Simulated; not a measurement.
Single-point calculation, with input and output: Ni

The run: single-point calculation of Ni (Fm-3m, 1 atom in the cell). Method and program: DFT PBE, scalar-relativistic, plane waves, PAW, PAW set soft_1, spin-polarised.

The structure derives from an entry of the Crystallography Open Database. Figures and captions count atoms from 1; the log counts them from 0 in places.

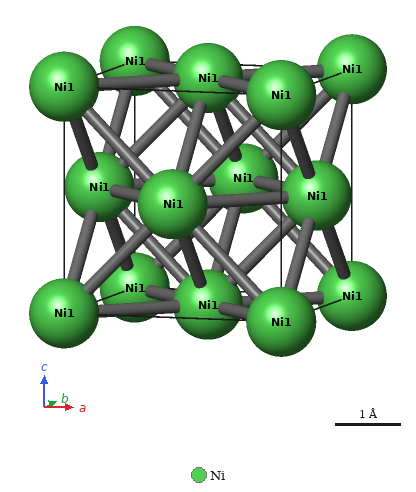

Fig. 1: The structure as given in the input (ball-and-stick view of the cell 4 times as large as that of the calculation, set on its symmetry axes, seen slightly off an axis; atoms are numbered from 1 in the order of the input). An atom can appear more than once, as a periodic image. Near neighbours in the periodic cell (some may lie outside the picture): Ni has 12 Ni at 2.50 Å.

Input file
```yaml
crystal:
  lattice:
    - [0.0, 1.76795, 1.76795]
    - [1.76795, 0.0, 1.76795]
    - [1.76795, 1.76795, 0.0]
  atoms:
    - { symbol: Ni, position: [0.0, 0.0, 0.0], spin: 2.0 }
basis:
  ecutwfc: 420
kpoints:
  mp_grid: { grid: [8, 8, 8] }
hamiltonian:
  xc: pbe
  pseudopotentials: { kind: paw, paw: { folder: soft_1 } }
scf:
  occupations: { method: gaussian, width: 0.1 }
  lower_state_search: "off"
output:
  forces: true
  stress: true
  eigenvalues: true
  populations: true
magnetization:
  spin_polarized: true
```

Run as:
```bash
dft run input.yaml --threads 8 --pin off --max-ram 22528MiB --backend cpu --events-out ev --progress --plain --runs-dir out
```

What the program printed
```
Engine: dft, aarch64-unknown-linux-gnu
Pseudopotentials: kind: paw
Pseudopotential: Ni, paw, valence charge 18, recommended cutoff 420 eV (normal), [file]
Functional definition: PBE
  parameter kappa = 0.804
  parameter beta = 0.06672455060314922
  exchange = pbe_x(kappa = kappa, mu = beta*pi^2/3)
  correlation = pbe_c(beta = beta)
Crystal: 1 atoms, lattice volume = 11.052 Å³
Basis set: ecut = 420 eV, 181 PW (Γ), exchange–correlation on 36×36×36 points (8 copies of the dense FFT grid, shifted against one another)
Bands: 14, of which v1, the nominal top of the filled ones, is band 9 counted from 1 (8 counted from 0)
Symmetry: 48 space group operations
Space group: Fm-3m (ITA 225), of the structure as read, at distance tolerance 2.2e-5 Å
Magnetic group: BNS 225.116 (UNI 1618), of the structure as read, at distance tolerance 2.2e-5 Å
k-points: 29 of 512
Non-local potential: Ni, projectors of the file, l = 0: 3, l = 1: 2, l = 2: 3, l = 3: 1
PAW form: soft (Blöchl's): semilocal exchange-correlation on the pseudo side does not see the compensation charge
PAW one-centre angular grid: Ni, 590 points (default); XC on 64 Gauss nodes
Initial density: superposition of atomic densities (chi_scale 0.1, normalization cell)
Starting moments: Σ|m| = 2 μB on 1 of 1 site
Initial wavefunctions: pseudopotential atomic-orbital guess
Functional: x = pbe(κ = 0.804, μ = 0.2195149727645171), c = pbe(β = 0.06672455060314922)
iter 1 solved again at ethr=2.20e-5 eV; its pass at ethr=3.10e-3 eV (dr2=3.97e-3 eV) is discarded
SCF iter   1: F=—  HF=-5839.448809 eV  |F-HF|=—  |Δ(HF+E_count)|=         —  Δρ=1.31e-1 (↑1.27e-1 ↓1.31e-1)  dr2=3.96e-3  dr2_m=1.68e0  M=0.882 μB ∫|m|=1.009 μB  β_m=0.30  ethr=2.20e-5  ⟨swp⟩=1.1  Hψ=4888  notcnv=0
Mixer restart at iter 1: flushing history
preconditioner: auto → none  [metal: Δε(μ)=0.030 eV  Ē_g=16.646 eV  σ=0.100 eV  W_gap=0.17  n_scr=0 (ndim 8)  ℏωp=35.3 eV  f_vac=0.000  D(μ)=2.35/eV (n_scr^D=58)]
spin-set hold released at iteration 1 (the charge has settled, or the pull on large starting moments outlasts its swing): the magnetisation degrees of freedom join the quasi-Newton model from the next iteration; the mixer history was flushed
SCF iter   2: F=—  HF=-5839.560167 eV  |F-HF|=—  |Δ(HF+E_count)|=   1.11e-1  Δρ=1.05e-1 (↑1.05e-1 ↓1.04e-1)  dr2=1.73e-3  dr2_m=1.10e0  M=0.793 μB ∫|m|=0.933 μB  β_m=0.53  ethr=2.20e-5  ⟨swp⟩=2.2  Hψ=1506  notcnv=0
SCF iter   3: F=—  HF=-5839.748834 eV  |F-HF|=—  |Δ(HF+E_count)|=   1.89e-1  Δρ=2.31e-2 (↑2.31e-2 ↓2.06e-2)  dr2=1.09e-1  dr2_m=1.00e-3  M=0.691 μB ∫|m|=0.789 μB  β_m=0.46  ethr=9.61e-6  ⟨swp⟩=2.0  Hψ=1514  notcnv=0
SCF iter   4: F=—  HF=-5839.724431 eV  |F-HF|=—  |Δ(HF+E_count)|=   2.44e-2  Δρ=2.38e-2 (↑1.36e-2 ↓2.38e-2)  dr2=8.31e-3  dr2_m=3.44e-2  M=0.699 μB ∫|m|=0.796 μB  β_m=0.41  ethr=9.61e-6  ⟨swp⟩=2.4  Hψ=1933  notcnv=0  defer=12
SCF iter   5: F=—  HF=-5839.728134 eV  |F-HF|=—  |Δ(HF+E_count)|=   3.70e-3  Δρ=1.53e-3 (↑1.53e-3 ↓1.41e-3)  dr2=1.55e-5  dr2_m=2.11e-4  M=0.699 μB ∫|m|=0.800 μB  β_m=0.71  ethr=9.61e-6  ⟨swp⟩=2.1  Hψ=1701  notcnv=0  defer=17
SCF iter   6: F=—  HF=-5839.728444 eV  |F-HF|=—  |Δ(HF+E_count)|=   3.11e-4  Δρ=2.89e-3 (↑2.00e-3 ↓2.89e-3)  dr2=6.94e-5  dr2_m=6.00e-4  M=0.699 μB ∫|m|=0.789 μB  β_m=0.71  ethr=8.64e-8  ⟨swp⟩=2.1  Hψ=1340  notcnv=0  defer=17
SCF iter   7: F=—  HF=-5839.728537 eV  |F-HF|=—  |Δ(HF+E_count)|=   9.24e-5  Δρ=4.23e-4 (↑1.86e-4 ↓4.23e-4)  dr2=7.00e-6  dr2_m=7.90e-6  M=0.699 μB ∫|m|=0.789 μB  β_m=0.84  ethr=8.64e-8  ⟨swp⟩=2.0  Hψ=1061  notcnv=0  defer=17
SCF iter   8: F=—  HF=-5839.728539 eV  |F-HF|=—  |Δ(HF+E_count)|=   2.56e-6  Δρ=7.68e-5 (↑5.21e-5 ↓7.68e-5)  dr2=6.21e-8  dr2_m=4.14e-7  M=0.699 μB ∫|m|=0.789 μB  β_m=0.92  ethr=5.56e-10  ⟨swp⟩=4.8  Hψ=3759  notcnv=0
SCF iter   9: F=-5839.728539 eV  HF=-5839.728539 eV  |F-HF|=2.27e-9  |Δ(HF+E_count)|=   9.86e-8  Δρ=5.20e-6 (↑1.69e-6 ↓5.20e-6)  dr2=2.73e-9  dr2_m=3.78e-10  M=0.699 μB ∫|m|=0.789 μB  ethr=3.45e-10  ⟨swp⟩=3.7  Hψ=2501  notcnv=0
SCF 1 converged in 9 iterations: F = -5839.728539 eV  dr2 = 2.73e-9
  greatest PAW one-centre occupation: 1.001 electrons in one spin orbital (limit 2), on the Ni atom at site 0 (counted from 0), in its partial waves of l = 1
SCF converged after 9 iterations
Magnetization: 0.6992 μB (9.3496 up, 8.6504 down)
Absolute magnetization: 0.7897 μB (∫|ρ↑−ρ↓|, with the PAW one-centre terms)
Spin contamination: 0.0071 ħ² per cell (⟨S²⟩ above its minimum at these occupations)
Per-site moments (μB) at R_I (Å): [(0.7380746691551859, 1.0313567828839743)]
Free energy (F): -5839.728539 eV
Harris-Foulkes:  -5839.728539 eV  (|F-HF|=2.27e-9)
Internal energy: -5839.718649 eV  (E = F + TS)
E sigma→0 (E₀):  -5839.723594 eV
Entropy (-TS):   -0.009890 eV (-9.890 meV/atom)
Fermi energy:    17.602734 eV
--- Per-component energies (eV) ---
  E_band       = -294.613094
  E_kinetic    = 338.703083
  E_local      = -2761.926162  (includes V_loc(G=0)·N_el)
  E_nonlocal   = -117.645815
  E_hartree    = 1494.634063
  E_xc         = -112.723214
  E_vxc        = -145.429676  (∫ρ·V_xc dr)
  E_paw        = -1655.986197  (= ΣΔE_a)
  E_vpaw       = -597.579439  (= ΣTr[D̂ρ^β])
  E_aug_tail   = 0.000877  (compensation charges beyond the density's cutoff)
  E_ewald      = -3024.775284
  E_smearing   = -0.009890  (= −TS)
  E_closure    = -0.000000  (closes the sum)
  Σ components = -5839.728539   (vs F -5839.728539, Δ=0.00e0)
--- Forces (eV/Å), atoms counted from 1 ---
  atom   1  Ni    -0.00000000     0.00000000    -0.00000000
  max |Σ_I F_I| component: 1.56e-31 eV/Å
--- Stress (GPa, compression-positive) ---
       -2.552243       0.000000       0.000000
        0.000000      -2.552243      -0.000000
       -0.000000       0.000000      -2.552243
  P = ⅓ Tr σ = -2.5522 GPa (-25.522 kbar)
--- Band table (eV; the first three rows and the last of 58) ---
  k-point 0 ↑: bands = ["-86.1143", "-46.3786", "-46.3786", "-46.3786", "8.5808", "15.1206", "15.1206", "15.1206", "16.2860", "16.2860", "40.9735", "44.7661", "44.7661", "44.7661"]
  k-point 1 ↑: bands = ["-86.1097", "-46.4089", "-46.3830", "-46.3830", "9.1776", "14.9818", "15.2391", "15.2391", "16.2449", "16.2449", "38.0211", "41.9714", "43.6398", "43.6398"]
  k-point 2 ↑: bands = ["-86.0985", "-46.4818", "-46.3936", "-46.3936", "10.7911", "14.8083", "15.3477", "15.3477", "16.3497", "16.3497", "31.7356", "41.0567", "42.5086", "42.5086"]
  k-point 28 ↓: bands = ["-85.1472", "-45.6168", "-45.6168", "-45.5572", "14.2632", "15.1702", "15.1702", "16.8579", "18.0081", "25.3480", "25.3480", "27.5620", "28.5631", "47.4504"]
--- Löwdin populations: 1 site ---
  site symbol       q [e]    m [muB]
     0     Ni     17.7687     0.7314
  spilling = 0.012851 (of n_electrons = 18.000000)
```

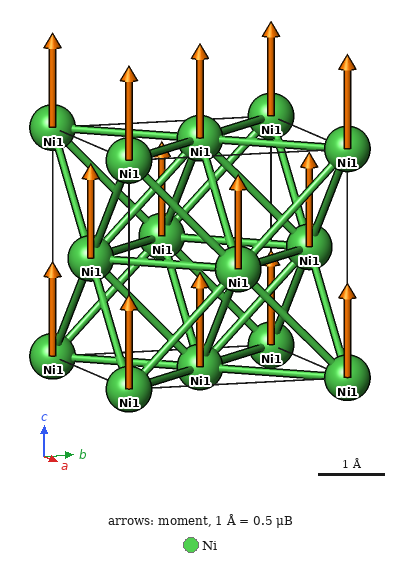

Fig. 2: Magnetic moments of the sites as orange arrows (ball-and-stick view of the cell 4 times as large as that of the calculation, set on its symmetry axes, seen slightly off an axis; atoms are numbered from 1 in the order of the input); small moments hardly show. The run is collinear, so the axis drawn is arbitrary. Site moments: Ni1 (0.74 μB). They are counted near the atoms and needn't add up to the moment of the cell.

Key numbers

| quantity | value |
| --- | --- |
| outcome | converged |
| space group (tolerance 0.01 Å) | Fm-3m (225) |
| electrons treated | 18 |
| free energy | −5839.7285 eV |
| Fermi energy | 17.603 eV |
| gap on the k-point mesh | none (metallic) |
| net moment of the cell | 0.70 μB |
| integrated absolute moment | 0.79 μB |
| pressure | −2.55 GPa |
| largest force (length of the vector) | under 0.001 eV/Å |
| hardware | 8 threads of Arm Neoverse N1, 98 GiB of memory available, shared host |
| wall time | 0.8 s (CPU time 2.4 s) |
| peak memory | 0.25 GiB |

The electronic state found may not be the lowest one.
